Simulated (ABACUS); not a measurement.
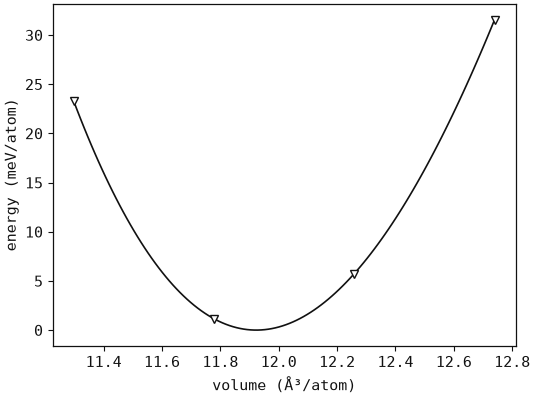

The plot gives the computed energy against volume for Fe, space group Im-3m (No. 229).

Structure:
```
CELL_PARAMETERS angstrom
-1.44300 1.44300 1.44300
1.44300 -1.44300 1.44300
1.44300 1.44300 -1.44300
ATOMIC_POSITIONS crystal
Fe 0.00000 0.00000 0.00000
```

Calculation (ABACUS 3.10.1): DFT in plane waves or numerical atomic orbitals with pseudopotentials, collinear spins; energies at scaled volumes of the given cell, shape and fractions fixed, counted from the fit's minimum, third-order Birch-Murnaghan fit. Level: rSCAN, collinear spin.

- k mesh: 8×8×8
- occupations: Fermi–Dirac
- smearing width: 0.05 eV
- potentials: SG15 ONCV 1.2 PBE
- wave cutoff: 1415 eV
- density cutoff: 5660 eV
- program settings: basis pw

From this curve and the settings, what does the calculation give for the pressure at the same points?

The pressure falls from 12.41 GPa at volume 11.30 Å³/atom to −11.68 GPa at 12.74 Å³/atom, and changes sign near 11.93 Å³/atom.

```csv
volume (Å³/atom),pressure (GPa)
11.30,12.41
11.78,2.60
12.26,-5.41
12.74,-11.68
```

Limits of the calculation: coarse k mesh.

Cost: 5 timed runs behind this (rSCAN equation of state) took 19 to 84 s of wall time each (median 22 s), on 4 MPI ranks of Intel Xeon Platinum 8259CL (Skylake/Cascade Lake). Launch command: `OMP_NUM_THREADS=1 mpirun -np 4 abacus > log`. The hosts were shared with other jobs, which can slow a run.
